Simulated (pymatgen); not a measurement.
# Na₃BrO seen with X-rays and with neutrons

Na₃BrO (space group Pm3̄m, No. 221), a = 4.533 Å (computed by DFT). Both patterns were computed from this one structure by kinematic theory, for Co Kα radiation (1.7903 Å) and neutrons of 1.494 Å (nuclear scattering alone). The axis Q = 4π sin θ/λ doesn’t depend on the wavelength, so lines of the same planes stand at the same place.

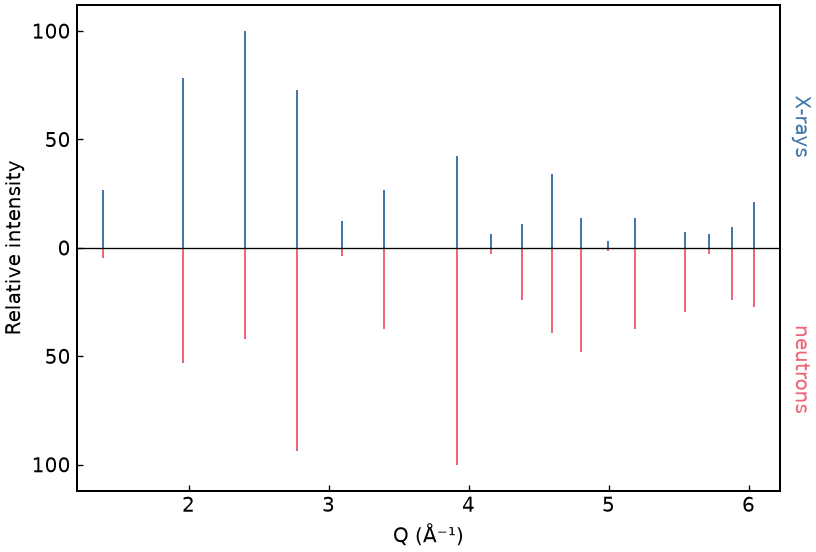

In the range that both cover, (111) (d = 2.617 Å) is the strongest line with X-rays and (220) (d = 1.603 Å) with neutrons. (220) goes from 42 % with X-rays to 100 % with neutrons. (111) goes from 100 % with X-rays to 42 % with neutrons. X-rays scatter from electrons, so Br with 35 of them outweighs O with 8, and the atoms' scattering falls off towards high Q. Neutrons scatter from nuclei, without such a fall-off, and with scattering lengths that have nothing to do with the number of electrons: 6.8 fm for Br, 3.6 fm for Na and 5.8 fm for O. The X-ray pattern was computed with a B factor of 0.6 Å², the neutron pattern with the atoms at rest. Both patterns are scaled to their strongest line in the range shown; lines under about 1 % are missing. The run says nothing on whether this crystal structure is the stable one.

Wall times of the underlying runs (pymatgen, Na3BrO), all on 1 thread of Arm Neoverse V2, shared host:

| run | wall time |
| --- | --- |
| X-ray powder pattern | 1.6 s |
| neutron powder pattern | 1.4 s |
